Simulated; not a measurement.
# The vacancy V_K (site 1) in K2MoO4 (C2/m) at charge 0

One charge state (0) of a vacancy in K2MoO4 (C2/m), run in a cell of 56 host atoms with 1 K taken out.

Calculated with an electronic-structure code; plane-wave PAW DFT, PBEsol; relaxation and single points of a defect supercell.

### Step 1. The starting structure

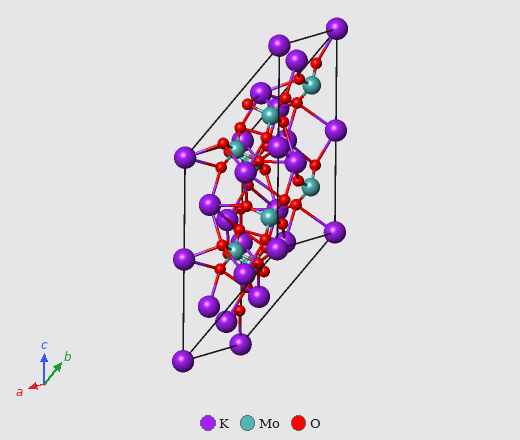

Start, viewed slightly off an axis; potassium purple, molybdenum teal, oxygen red. Bonds to atoms that aren't drawn are left out. Some periodic images of atoms are drawn too.

The cell holds 55 atoms: 15 K, 8 Mo and 32 O. Its edges and angles: a = 9.638 Å, b = 11.282 Å, c = 13.703 Å, α = 44.1°, β = 91.4°, γ = 81.4°. It derives from K2MoO4 (space group C2/m). Nearest the centre at fractional (0.296, 0.453, 0.704): O41 at 2.65 Å, O37 at 2.75 Å, O25 at 2.75 Å, O45 at 2.75 Å, O35 at 2.91 Å, O28 at 2.91 Å, O51 at 3.20 Å, O48 at 3.20 Å.

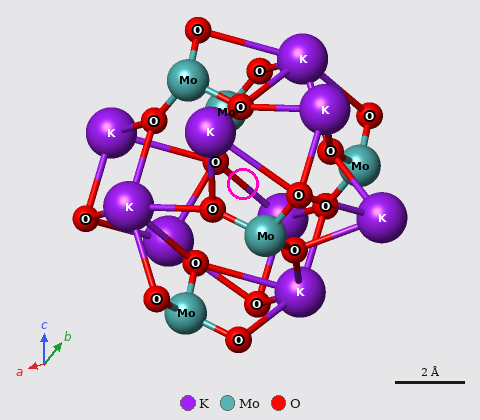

The atoms within 5 Å of the centre. A ring marks the centre wherever it is empty.

The host's dielectric constants go in as inputs: (2.71, 2.75, 2.72) for the electrons alone, principal values (5.40, 6.49, 13.84) with the ions, from a response run on this crystal (DFPT, PBEsol) at that run's own cell.

The cell's shortest repeat is 9.6 Å.

The total moment is held at 1 μB.

### Step 2. Relaxation, PBEsol

Each atom starts 0.05 Å or so off its site in a random direction: a symmetric start keeps its symmetry, and would miss off-centre moves and Jahn–Teller distortions. Forces are taken at one point at (¼, ¼, ¼). The electron count is odd, so at least one spin is unpaired; this run locks the moment at 1 μB.

Contents of q0_M1.relax/input.yaml:

```yaml
crystal:
  lattice:
    - [-3.24276049, 6.0559037, 6.76040207]
    - [9.04886798, 0.0, 6.73828767]
    - [12.29162847, 6.0559037, -0.0221144]
  atoms:
    - { symbol: K, position: [0.13761593, 0.62723073, 0.36238407] }
    - { symbol: K, position: [0.13761593, 0.62723073, 0.86238407] }
    - { symbol: K, position: [0.63761593, 0.12723073, 0.36238407] }
    - { symbol: K, position: [0.63761593, 0.12723073, 0.86238407] }
    - { symbol: K, position: [0.36238407, 0.87276927, 0.13761593] }
    - { symbol: K, position: [0.36238407, 0.87276927, 0.63761593] }
    - { symbol: K, position: [0.86238407, 0.37276927, 0.13761593] }
    - { symbol: K, position: [0.86238407, 0.37276927, 0.63761593] }
    - { symbol: K, position: [0.20372179, 0.04731594, 0.29627821] }
    - { symbol: K, position: [0.20372179, 0.04731594, 0.79627821] }
    - { symbol: K, position: [0.70372179, 0.54731594, 0.29627821] }
    - { symbol: K, position: [0.70372179, 0.54731594, 0.79627821] }
    - { symbol: K, position: [0.29627821, 0.45268406, 0.20372179] }
    - { symbol: K, position: [0.29627821, 0.45268406, 0.70372179] }
    - { symbol: K, position: [0.79627821, 0.95268406, 0.20372179] }
    - { symbol: K, position: [0.79627821, 0.95268406, 0.70372179] }
    - { symbol: Mo, position: [0.47504714, 0.29941831, 0.02495286] }
    - { symbol: Mo, position: [0.47504714, 0.29941831, 0.52495286] }
    - { symbol: Mo, position: [0.97504714, 0.79941831, 0.02495286] }
    - { symbol: Mo, position: [0.97504714, 0.79941831, 0.52495286] }
    - { symbol: Mo, position: [0.02495286, 0.20058169, 0.47504714] }
    - { symbol: Mo, position: [0.02495286, 0.20058169, 0.97504714] }
    - { symbol: Mo, position: [0.52495286, 0.70058169, 0.47504714] }
    - { symbol: Mo, position: [0.52495286, 0.70058169, 0.97504714] }
    - { symbol: O, position: [0.41436176, 0.51096924, 0.34694589] }
    - { symbol: O, position: [0.41436176, 0.51096924, 0.84694589] }
    - { symbol: O, position: [0.91436176, 0.01096924, 0.34694589] }
    - { symbol: O, position: [0.91436176, 0.01096924, 0.84694589] }
    - { symbol: O, position: [0.34694589, 0.72772311, 0.41436176] }
    - { symbol: O, position: [0.34694589, 0.72772311, 0.91436176] }
    - { symbol: O, position: [0.84694589, 0.22772311, 0.41436176] }
    - { symbol: O, position: [0.84694589, 0.22772311, 0.91436176] }
    - { symbol: O, position: [0.08563824, 0.98903076, 0.15305411] }
    - { symbol: O, position: [0.08563824, 0.98903076, 0.65305411] }
    - { symbol: O, position: [0.58563824, 0.48903076, 0.15305411] }
    - { symbol: O, position: [0.58563824, 0.48903076, 0.65305411] }
    - { symbol: O, position: [0.15305411, 0.77227689, 0.08563824] }
    - { symbol: O, position: [0.15305411, 0.77227689, 0.58563824] }
    - { symbol: O, position: [0.65305411, 0.27227689, 0.08563824] }
    - { symbol: O, position: [0.65305411, 0.27227689, 0.58563824] }
    - { symbol: O, position: [0.13656592, 0.22467252, 0.36343408] }
    - { symbol: O, position: [0.13656592, 0.22467252, 0.86343408] }
    - { symbol: O, position: [0.63656592, 0.72467252, 0.36343408] }
    - { symbol: O, position: [0.63656592, 0.72467252, 0.86343408] }
    - { symbol: O, position: [0.36343408, 0.27532748, 0.13656592] }
    - { symbol: O, position: [0.36343408, 0.27532748, 0.63656592] }
    - { symbol: O, position: [0.86343408, 0.77532748, 0.13656592] }
    - { symbol: O, position: [0.86343408, 0.77532748, 0.63656592] }
    - { symbol: O, position: [0.47534799, 0.14239928, 0.02465201] }
    - { symbol: O, position: [0.47534799, 0.14239928, 0.52465201] }
    - { symbol: O, position: [0.97534799, 0.64239928, 0.02465201] }
    - { symbol: O, position: [0.97534799, 0.64239928, 0.52465201] }
    - { symbol: O, position: [0.02465201, 0.35760072, 0.47534799] }
    - { symbol: O, position: [0.02465201, 0.35760072, 0.97534799] }
    - { symbol: O, position: [0.52465201, 0.85760072, 0.47534799] }
    - { symbol: O, position: [0.52465201, 0.85760072, 0.97534799] }
  supercell: [1, 1, 1]
  defects: [{ vacancy: 13 }]
basis:
  ecutwfc: 420
  xc_grid: 2
hamiltonian:
  xc: pbesol
kpoints:
  mp_grid: { grid: [1, 1, 1], shift: [0.25, 0.25, 0.25] }
magnetization:
  spin_polarized: true
  initial_magnetization: 1
  spin_locking: { lock_magnetization: hard }
scf:
  occupations: { method: fixed }
  max_iter: 60
output:
  forces: true
  charged_corrections:
    epsilon: [2.71, 2.75, 2.72]
    static_epsilon: [[6.43, 0.0, -0.24], [0.0, 13.84, 0.0], [-0.24, 0.0, 5.46]]
relax:
  f_tol: 0.02
  max_steps: 80
  random_displacement: { amplitude: 0.05, seed: 2060 }
checkpoint:
  write: "../q0_M1.relax.run"
  compress: false
  write_wavefunctions: true
  write_every: 100000
```

Started as:

```
$ dft run input.yaml --threads 4 --pin off --max-ram 7536MiB --backend cpu --events-out ev --progress --plain --runs-dir out
```

Numbers of over 12 decimals in the logs are rounded to 6 here.

Output:

```text
[... repeated set-up lines and file paths are left out, and long positions are rounded to six places ...]
Engine: dft, aarch64-unknown-linux-gnu
Pseudopotentials: kind: paw
Pseudopotential: K, paw, valence charge 9, recommended cutoff 420 eV (normal), K.paw
Pseudopotential: Mo, paw, valence charge 14, recommended cutoff 420 eV (normal), Mo.paw
Pseudopotential: O, paw, valence charge 6, recommended cutoff 420 eV (normal), O.paw
Functional definition: PBEsol
  exchange = pbesol_x
  correlation = pbesol_c
Crystal: 55 atoms, lattice volume = 1005.578 Å³
Basis set: ecut = 420 eV, 19613 PW (Γ), exchange–correlation on 144×160×192 points (8 copies of the dense FFT grid, shifted against one another)
Bands: 275, of which v1, the nominal top of the filled ones, is band 220 counted from 1 (219 counted from 0)
Symmetry: 1 space group operations
k-points: 1
Non-local potential: K, projectors of the file, l = 0: 3, l = 1: 2, l = 2: 2
Non-local potential: Mo, projectors of the file, l = 0: 3, l = 1: 2, l = 2: 2, l = 3: 1
Non-local potential: O, projectors of the file, l = 0: 2, l = 1: 2, l = 2: 1
PAW form: soft (Blöchl's): semilocal exchange-correlation on the pseudo side does not see the compensation charge
PAW frozen core: K, regenerated for the run's functional, and the local potential with it (the file was generated under x = pbe(κ = 0.804, μ = 0.219515), c = pbe(β = 0.066725))
PAW frozen core: Mo, regenerated for the run's functional, and the local potential with it (the file was generated under x = pbe(κ = 0.804, μ = 0.219515), c = pbe(β = 0.066725))
PAW frozen core: O, regenerated for the run's functional, and the local potential with it (the file was generated under x = pbe(κ = 0.804, μ = 0.219515), c = pbe(β = 0.066725))
PAW one-centre angular grid: K, 110 points (default); XC on 64 Gauss nodes
PAW one-centre angular grid: Mo, 590 points (default); XC on 64 Gauss nodes
PAW one-centre angular grid: O, 110 points (default); XC on 64 Gauss nodes
Initial density: superposition of atomic densities (chi_scale 0.1, normalization cell, long waves kept (reshape's long-wave potential 0.40 eV rms))
Starting moments: Σ|m| = 1 μB on 55 of 55 sites
Initial wavefunctions: pseudopotential atomic-orbital guess
Functional: x = pbesol(κ = 0.804, μ = 0.123457), c = pbesol(β = 0.046)
SCF iter   1: F=—  HF=-79937.707397 eV  |F-HF|=—  |Δ(HF+E_count)|=         —  Δρ=4.30e-2 (↑4.10e-2 ↓4.30e-2)  dr2=1.46e2  dr2_m=4.08e-1  M=1.000 μB ∫|m|=1.078 μB  β_m=0.30  ethr=3.10e-3  ⟨swp⟩=6.0  Hψ=1636  notcnv=0  defer=98
preconditioner: auto → Resta (q_TF=auto, 2.376 Å⁻¹)  ε∞=3.4  [insulator: Δε(μ)=0.049 eV  Ē_g=14.024 eV  n_scr=232 (ndim 8)  ℏωp=21.7 eV  f_vac=0.022  ε∞_Penn≈3.4]
spin=Collinear: Resta preconditioning applied to the charge; magnetization (m = ρ↑ − ρ↓) channel mixes plain (no charge-response kernel on spin).
SCF iter   2: F=—  HF=-79909.319863 eV  |F-HF|=—  |Δ(HF+E_count)|=    2.84e1  Δρ=2.56e-2 (↑2.21e-2 ↓2.56e-2)  dr2=3.61e1  dr2_m=2.93e-1  M=1.000 μB ∫|m|=1.123 μB  β_m=0.39  ethr=3.10e-3  ⟨swp⟩=3.5  Hψ=1034  notcnv=0  defer=104
SCF iter   3: F=—  HF=-79901.746201 eV  |F-HF|=—  |Δ(HF+E_count)|=    7.57e0  Δρ=2.39e-2 (↑1.28e-2 ↓2.39e-2)  dr2=1.65e1  dr2_m=5.61e-1  M=1.000 μB ∫|m|=1.188 μB  β_m=0.38  ethr=3.10e-3  ⟨swp⟩=3.0  Hψ=847  notcnv=0  defer=102
SCF iter   4: F=—  HF=-79899.595968 eV  |F-HF|=—  |Δ(HF+E_count)|=    2.15e0  Δρ=1.82e-2 (↑7.66e-3 ↓1.82e-2)  dr2=7.81e0  dr2_m=5.59e-1  M=1.000 μB ∫|m|=1.237 μB  β_m=0.40  ethr=3.10e-3  ⟨swp⟩=2.0  Hψ=937  notcnv=0  defer=102
SCF iter   5: F=—  HF=-79899.209721 eV  |F-HF|=—  |Δ(HF+E_count)|=   3.86e-1  Δρ=1.36e-2 (↑7.06e-3 ↓1.36e-2)  dr2=4.73e0  dr2_m=2.10e-1  M=1.000 μB ∫|m|=1.232 μB  β_m=0.36  ethr=1.78e-3  ⟨swp⟩=2.0  Hψ=864  notcnv=0  defer=103
SCF iter   6: F=—  HF=-79898.730528 eV  |F-HF|=—  |Δ(HF+E_count)|=   4.79e-1  Δρ=1.44e-2 (↑3.42e-3 ↓1.44e-2)  dr2=4.01e0  dr2_m=4.40e-1  M=1.000 μB ∫|m|=1.296 μB  β_m=0.43  ethr=1.08e-3  ⟨swp⟩=2.0  Hψ=745  notcnv=0  defer=103
SCF iter   7: F=—  HF=-79898.781782 eV  |F-HF|=—  |Δ(HF+E_count)|=   5.13e-2  Δρ=1.43e-2 (↑3.70e-3 ↓1.43e-2)  dr2=3.73e0  dr2_m=3.98e-1  M=1.000 μB ∫|m|=1.262 μB  β_m=0.39  ethr=9.14e-4  ⟨swp⟩=2.0  Hψ=625  notcnv=0  defer=102
SCF iter   8: F=—  HF=-79898.706154 eV  |F-HF|=—  |Δ(HF+E_count)|=   7.56e-2  Δρ=1.11e-2 (↑1.80e-3 ↓1.11e-2)  dr2=2.13e0  dr2_m=2.54e-1  M=1.000 μB ∫|m|=1.293 μB  β_m=0.34  ethr=8.49e-4  ⟨swp⟩=2.0  Hψ=454  notcnv=0  defer=102
SCF iter   9: F=—  HF=-79898.653081 eV  |F-HF|=—  |Δ(HF+E_count)|=   5.31e-2  Δρ=1.16e-2 (↑1.32e-3 ↓1.16e-2)  dr2=2.27e0  dr2_m=2.88e-1  M=1.000 μB ∫|m|=1.290 μB  β_m=0.32  ethr=4.85e-4  ⟨swp⟩=2.0  Hψ=596  notcnv=0  defer=105
SCF iter  10: F=—  HF=-79898.605771 eV  |F-HF|=—  |Δ(HF+E_count)|=   4.73e-2  Δρ=1.21e-2 (↑1.15e-3 ↓1.21e-2)  dr2=2.51e0  dr2_m=3.17e-1  M=1.000 μB ∫|m|=1.302 μB  β_m=0.31  ethr=4.85e-4  ⟨swp⟩=1.0  Hψ=450  notcnv=0  defer=102
SCF iter  11: F=—  HF=-79898.647548 eV  |F-HF|=—  |Δ(HF+E_count)|=   4.18e-2  Δρ=1.22e-2 (↑8.58e-4 ↓1.22e-2)  dr2=2.38e0  dr2_m=3.29e-1  M=1.000 μB ∫|m|=1.287 μB  β_m=0.28  ethr=4.85e-4  ⟨swp⟩=1.0  Hψ=450  notcnv=0  defer=102
SCF iter  12: F=—  HF=-79898.589015 eV  |F-HF|=—  |Δ(HF+E_count)|=   5.85e-2  Δρ=6.88e-3 (↑5.97e-4 ↓6.88e-3)  dr2=7.44e-1  dr2_m=1.07e-1  M=1.000 μB ∫|m|=1.258 μB  β_m=0.48  ethr=4.85e-4  ⟨swp⟩=1.0  Hψ=588  notcnv=0  defer=101
SCF iter  13: F=—  HF=-79898.589672 eV  |F-HF|=—  |Δ(HF+E_count)|=   6.56e-4  Δρ=7.97e-3 (↑9.48e-4 ↓7.97e-3)  dr2=1.07e0  dr2_m=1.35e-1  M=1.000 μB ∫|m|=1.284 μB  β_m=0.33  ethr=1.69e-4  ⟨swp⟩=2.0  Hψ=463  notcnv=0  defer=101
SCF iter  14: F=—  HF=-79898.578379 eV  |F-HF|=—  |Δ(HF+E_count)|=   1.13e-2  Δρ=8.00e-3 (↑4.70e-4 ↓8.00e-3)  dr2=1.02e0  dr2_m=1.47e-1  M=1.000 μB ∫|m|=1.261 μB  β_m=0.31  ethr=1.69e-4  ⟨swp⟩=2.0  Hψ=452  notcnv=0  defer=101
SCF iter  15: F=—  HF=-79898.583331 eV  |F-HF|=—  |Δ(HF+E_count)|=   4.95e-3  Δρ=8.27e-3 (↑3.20e-4 ↓8.27e-3)  dr2=1.25e0  dr2_m=1.51e-1  M=1.000 μB ∫|m|=1.283 μB  β_m=0.20  ethr=1.69e-4  ⟨swp⟩=1.0  Hψ=450  notcnv=0  defer=100
SCF iter  16: F=—  HF=-79898.575238 eV  |F-HF|=—  |Δ(HF+E_count)|=   8.09e-3  Δρ=4.59e-3 (↑2.76e-4 ↓4.59e-3)  dr2=3.70e-1  dr2_m=4.70e-2  M=1.000 μB ∫|m|=1.258 μB  β_m=0.29  ethr=1.69e-4  ⟨swp⟩=1.0  Hψ=450  notcnv=0  defer=100
SCF iter  17: F=—  HF=-79898.575660 eV  |F-HF|=—  |Δ(HF+E_count)|=   4.22e-4  Δρ=5.47e-3 (↑1.97e-4 ↓5.47e-3)  dr2=5.36e-1  dr2_m=6.79e-2  M=1.000 μB ∫|m|=1.263 μB  β_m=0.33  ethr=8.42e-5  ⟨swp⟩=1.0  Hψ=450  notcnv=0  defer=100
[...]
SCF iter  11: F=—  HF=-79899.996558 eV  |F-HF|=—  |Δ(HF+E_count)|=   4.27e-7  Δρ=1.54e-4 (↑1.40e-5 ↓1.54e-4)  dr2=4.65e-4  dr2_m=5.36e-5  M=1.000 μB ∫|m|=1.249 μB  β_m=0.27  ethr=8.13e-8  ⟨swp⟩=1.0  Hψ=464  notcnv=0  defer=86
SCF iter  12: F=—  HF=-79899.996551 eV  |F-HF|=—  |Δ(HF+E_count)|=   7.07e-6  Δρ=6.90e-5 (↑8.06e-6 ↓6.90e-5)  dr2=9.39e-5  dr2_m=1.10e-5  M=1.000 μB ∫|m|=1.249 μB  β_m=0.39  ethr=8.13e-8  ⟨swp⟩=1.0  Hψ=464  notcnv=0  defer=86
SCF iter  13: F=—  HF=-79899.996774 eV  |F-HF|=—  |Δ(HF+E_count)|=   2.23e-4  Δρ=6.49e-5 (↑5.91e-6 ↓6.49e-5)  dr2=7.84e-5  dr2_m=9.39e-6  M=1.000 μB ∫|m|=1.249 μB  β_m=0.27  ethr=2.14e-8  ⟨swp⟩=1.0  Hψ=511  notcnv=0  defer=88
SCF iter  14: F=—  HF=-79899.996773 eV  |F-HF|=—  |Δ(HF+E_count)|=   4.84e-7  Δρ=3.33e-5 (↑4.50e-6 ↓3.33e-5)  dr2=2.13e-5  dr2_m=2.44e-6  M=1.000 μB ∫|m|=1.249 μB  β_m=0.22  ethr=1.79e-8  ⟨swp⟩=1.0  Hψ=464  notcnv=0  defer=88
SCF iter  15: F=—  HF=-79899.996773 eV  |F-HF|=—  |Δ(HF+E_count)|=   2.14e-8  Δρ=2.83e-6 (↑2.31e-6 ↓2.83e-6)  dr2=1.92e-7  dr2_m=1.32e-8  M=1.000 μB ∫|m|=1.249 μB  β_m=0.23  ethr=4.86e-9  ⟨swp⟩=1.0  Hψ=464  notcnv=0  defer=88
SCF iter  16: F=—  HF=-79899.996773 eV  |F-HF|=—  |Δ(HF+E_count)|=   9.77e-8  Δρ=2.17e-6 (↑1.15e-6 ↓2.17e-6)  dr2=1.02e-7  dr2_m=9.63e-9  M=1.000 μB ∫|m|=1.249 μB  β_m=0.23  ethr=2.28e-11  ⟨swp⟩=3.0  Hψ=1416  notcnv=0
iter 17 did not close the SCF: its close was put off for a magnetic moment that had not settled (scf_convergence_deferred on its scf_iter line)
SCF iter  17: F=-79899.996773 eV  HF=-79899.996773 eV  |F-HF|=1.16e-8  |Δ(HF+E_count)|=   3.93e-8  Δρ=1.01e-6 (↑6.54e-7 ↓1.01e-6)  dr2=2.39e-8  dr2_m=1.40e-9  M=1.000 μB ∫|m|=1.249 μB  β_m=0.26  ethr=2.28e-11  ⟨swp⟩=2.0  Hψ=997  notcnv=0
iter 18 did not close the SCF: its close was put off for a magnetic moment that had not settled (scf_convergence_deferred on its scf_iter line)
SCF iter  18: F=-79899.996773 eV  HF=-79899.996773 eV  |F-HF|=3.66e-8  |Δ(HF+E_count)|=   1.16e-8  Δρ=1.73e-6 (↑5.02e-7 ↓1.73e-6)  dr2=6.13e-8  dr2_m=6.80e-9  M=1.000 μB ∫|m|=1.249 μB  β_m=0.24  ethr=5.45e-12  ⟨swp⟩=1.0  Hψ=1168  notcnv=0  recentre
iter 19 did not close the SCF: its close was put off for a magnetic moment that had not settled (scf_convergence_deferred on its scf_iter line)
SCF iter  19: F=-79899.996773 eV  HF=-79899.996773 eV  |F-HF|=1.49e-8  |Δ(HF+E_count)|=   2.33e-9  Δρ=1.37e-6 (↑4.66e-7 ↓1.37e-6)  dr2=3.44e-8  dr2_m=3.39e-9  M=1.000 μB ∫|m|=1.249 μB  β_m=0.19  ethr=5.45e-12  ⟨swp⟩=1.0  Hψ=1027  notcnv=0
iter 20 did not close the SCF: its close was put off for a magnetic moment that had not settled (scf_convergence_deferred on its scf_iter line)
SCF iter  20: F=-79899.996773 eV  HF=-79899.996773 eV  |F-HF|=5.59e-9  |Δ(HF+E_count)|=   8.09e-9  Δρ=7.35e-7 (↑1.65e-7 ↓7.35e-7)  dr2=1.01e-8  dr2_m=1.19e-9  M=1.000 μB ∫|m|=1.249 μB  β_m=0.21  ethr=5.45e-12  ⟨swp⟩=1.0  Hψ=1068  notcnv=0
SCF iter  21: F=-79899.996773 eV  HF=-79899.996773 eV  |F-HF|=3.49e-10  |Δ(HF+E_count)|=   1.72e-9  Δρ=1.64e-7 (↑8.98e-8 ↓1.64e-7)  dr2=6.85e-10  dr2_m=5.92e-11  M=1.000 μB ∫|m|=1.249 μB  ethr=2.31e-12  ⟨swp⟩=1.0  Hψ=1022  notcnv=0
SCF 9 converged in 21 iterations: F = -79899.996773 eV  dr2 = 6.85e-10
relax step   9: F+E_penalty+E_count = -79899.99677346 eV  Δ(F+E_penalty+E_count) = -1.668e-5 eV  max|allowed force component| = 1.180e-2 eV/Å  Δτ_max = 0.0197 Å  (21 SCF iters, accepted)
NSCF: frozen V_eff on 1 k-points
the band table was solved once a step of the walk had ended and its energy, with any forces and stress, was formed, with the checks that follow a solve (2326 applications of the Hamiltonian). They found nothing against the state; [...]
SCF converged after 21 iterations
Stability checked in part: among states of this total moment the steps that led to this state did not find it unstable. No probe was made; neither looks for a lower state of another moment (fixed_total_moment; see scf.lower_state_search)
Magnetization: 1.0000 μB (220.0000 up, 219.0000 down)
Absolute magnetization: 1.2489 μB (∫|ρ↑−ρ↓|, with the PAW one-centre terms)
Spin contamination: 0.0016 ħ² per cell (⟨S²⟩ above its minimum at these occupations)
Per-site moments (μB) at R_I (Å): [(1.6953337198787357e-5, 1.096394), (-0.000237659, 1.102036), (-0.000125491, 1.096875), [... 52 left out ...]
Free energy (F): -79899.996773 eV
Harris-Foulkes:  -79899.996773 eV  (|F-HF|=3.49e-10)
Internal energy: -79899.996773 eV  (E = F + TS)
E sigma→0 (E₀):  -79899.996773 eV
Fermi energy:    3.110766 (↑ 3.033605, ↓ 3.110766) eV
--- Per-component energies (eV) ---
  E_band       = -4299.018902
  E_kinetic    = 12885.060227
  E_local      = -36937.369041  (includes V_loc(G=0)·N_el)
  E_nonlocal   = 2891.191294
  E_hartree    = 13417.988563
  E_xc         = -5775.038682
  E_vxc        = -7248.357738  (∫ρ·V_xc dr)
  E_paw        = -41436.664558  (= ΣΔE_a)
  E_vpaw       = -2725.598700  (= ΣTr[D̂ρ^β])
  E_aug_tail   = 0.078390  (compensation charges beyond the density's cutoff)
  E_ewald      = -24949.664852
  E_core_change = 4.421885  (= ΣΔE_core)
  E_smearing   = -0.000000  (= −TS)
  E_closure    = 0.000000  (closes the sum)
  Σ components = -79899.996773   (vs F -79899.996773, Δ=0.00e0)
--- Forces (eV/Å), atoms counted from 1 ---
  atom   1  K      0.00003308     0.00220364    -0.00230531
  atom   2  K     -0.00037940     0.00001881     0.00178606
  [... 16 atoms left out ...]
  atom  19  Mo     0.01047223     0.01180136    -0.00327334
  [... 2 atoms left out ...]
  atom  22  Mo    -0.00343242    -0.00076921     0.01150268
  [... 2 atoms left out ...]
  atom  25  O      0.00133968     0.00478306    -0.00577988
  [... 2 atoms left out ...]
  atom  28  O     -0.00112434    -0.00428519    -0.00384847
  [... 6 atoms left out ...]
  atom  35  O     -0.00389875     0.00389198    -0.00308081
  [... 1 atom left out ...]
  atom  37  O     -0.00218719     0.00157999     0.00237072
  [... 3 atoms left out ...]
  atom  41  O     -0.00012639    -0.00050396    -0.00345608
  [... 3 atoms left out ...]
  atom  45  O      0.00048692    -0.00030668    -0.00318601
  [... 2 atoms left out ...]
  atom  48  O     -0.00615605     0.00081759    -0.00310553
  [... 2 atoms left out ...]
  atom  51  O     -0.00630941    -0.00611455    -0.00290729
  [... 4 atoms left out ...]
  max |Σ_I F_I| component: 9.92e-6 eV/Å
--- Band table (eV) ---
  k-point 0 ↑: bands = ["-57.0020", "-56.9939", "-56.9831", "-56.9513", [... 267 left out ...] "11.6299", "11.7136", "11.7569", "11.7916"]
  k-point 0 ↓: bands = ["-57.0070", "-56.9982", "-56.9969", "-56.9625", [... 267 left out ...] "11.6349", "11.7240", "11.7646", "11.7972"]
--- Relaxed structure (9 steps of the walk, 9 accepted, 0 SCFs on fresh bases) ---
  F+E_penalty+E_count = -79899.99677346 eV   max|allowed force component| = 1.180e-2 eV/Å
  atoms:
    - { symbol: K, position: [0.157617, 0.601448, 0.401465] }
    - { symbol: K, position: [0.140214, 0.620619, 0.857497] }
    [... 16 atoms left out ...]
    - { symbol: Mo, position: [0.973764, 0.802107, 0.523949] }
    [... 2 atoms left out ...]
    - { symbol: Mo, position: [0.532578, 0.700545, 0.476300] }
    [... 2 atoms left out ...]
    - { symbol: O, position: [0.420877, 0.510143, 0.848020] }
    [... 2 atoms left out ...]
    - { symbol: O, position: [0.357034, 0.740189, 0.402255] }
    [... 6 atoms left out ...]
    - { symbol: O, position: [0.594302, 0.490166, 0.653225] }
    [... 1 atom left out ...]
    - { symbol: O, position: [0.153030, 0.787710, 0.570486] }
    [... 3 atoms left out ...]
    - { symbol: O, position: [0.139478, 0.205305, 0.879835] }
    [... 3 atoms left out ...]
    - { symbol: O, position: [0.362977, 0.265289, 0.629959] }
    [... 2 atoms left out ...]
    - { symbol: O, position: [0.483270, 0.131189, 0.039306] }
    [... 2 atoms left out ...]
    - { symbol: O, position: [0.966170, 0.647988, 0.521493] }
    [... 4 atoms left out ...]
```

It took 6.5 min on 4 threads of Arm Neoverse V2, shared host; peak memory 3.1 GiB; 26 min of CPU time.

(Continued in part 2 of 2.)

[Logs are printed without paths, hosts, clocks, repeated set-up lines and the standing remarks that a program may print on its own settings, such as how far it seeks lower states.]

[Hosts, paths, dates, database ids (printed as entryN), source tags and the programs' standing remarks are cut or masked in the printed files.]

[A defect's name tells the site on which it was built; relaxed atoms can leave that site.]

[For some hosts the program warned that the k-mesh of the response run may be too coarse for force constants and the static dielectric constant; such warnings are not shown here.]
